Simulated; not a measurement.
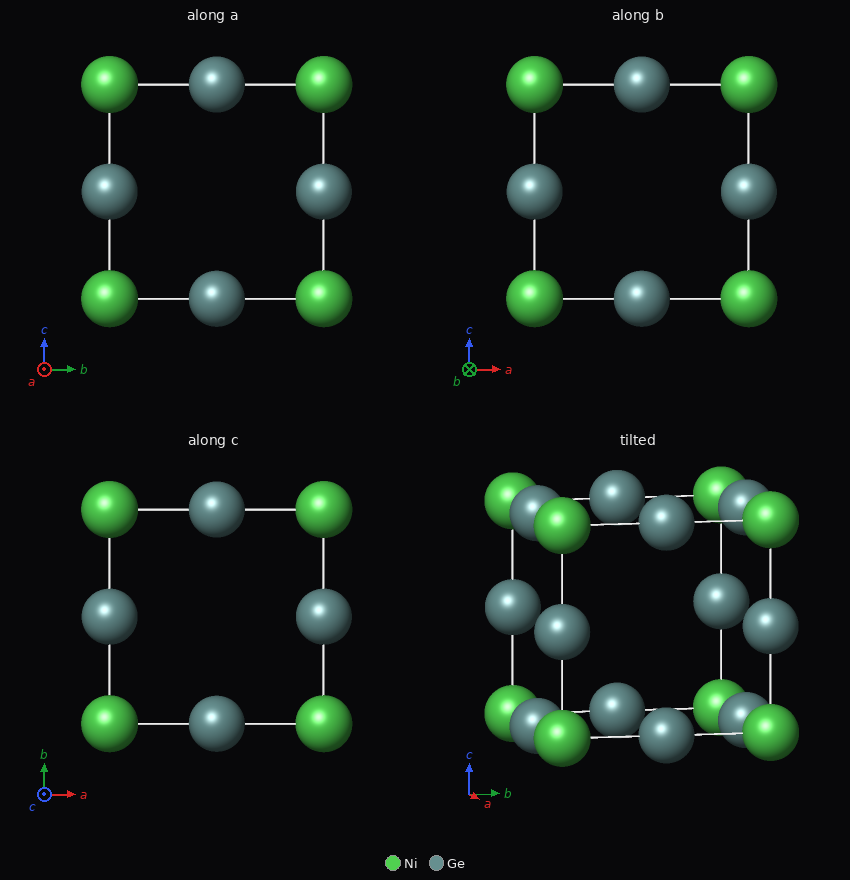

A spheres-only rendering, viewed along the a axis, along the b axis, along the c axis and slightly off an axis. Atoms at the boundary of the conventional unit cell (the box) are drawn once for each face, edge or corner they touch.

Lattice parameters: a = 4.6070 Å, b = 4.6070 Å, c = 4.6070 Å, α = 90.000°, β = 90.000°, γ = 90.000°.

### Turn the picture into a CIF with its space group and independent sites.

```cif
data_structure
_symmetry_space_group_name_H-M 'P m -3 m'
_symmetry_Int_Tables_number 221
_cell_length_a 4.6070
_cell_length_b 4.6070
_cell_length_c 4.6070
_cell_angle_alpha 90.000
_cell_angle_beta 90.000
_cell_angle_gamma 90.000
_cell_volume 97.78
loop_
_atom_site_label
_atom_site_type_symbol
_atom_site_symmetry_multiplicity
_atom_site_Wyckoff_symbol
_atom_site_fract_x
_atom_site_fract_y
_atom_site_fract_z
_atom_site_occupancy
Ni1 Ni 1 a 0.0000 0.0000 0.0000 1
Ge1 Ge 3 d 0.0000 0.5000 0.0000 1
```

Provenance: a structure type filled with these elements by a generator (whether the compound takes this form wasn't checked). Earlier steps of the study, as a rule a relaxation of our own, may have changed the cell and positions, so they can lie some per cent off the listed ones. It went into a calculation with the program.

Time and hardware: the PBE single point behind this (8 atoms in its input) needed 21 s of wall time on one thread of Arm Neoverse V1, with a peak memory of 0.6 GiB. Launch command: `dft run input.yaml --threads 1 --pin off --max-ram 2560MiB --backend cpu --events-out ev --progress --plain --runs-dir out`. The host was shared, and the program was a development build.
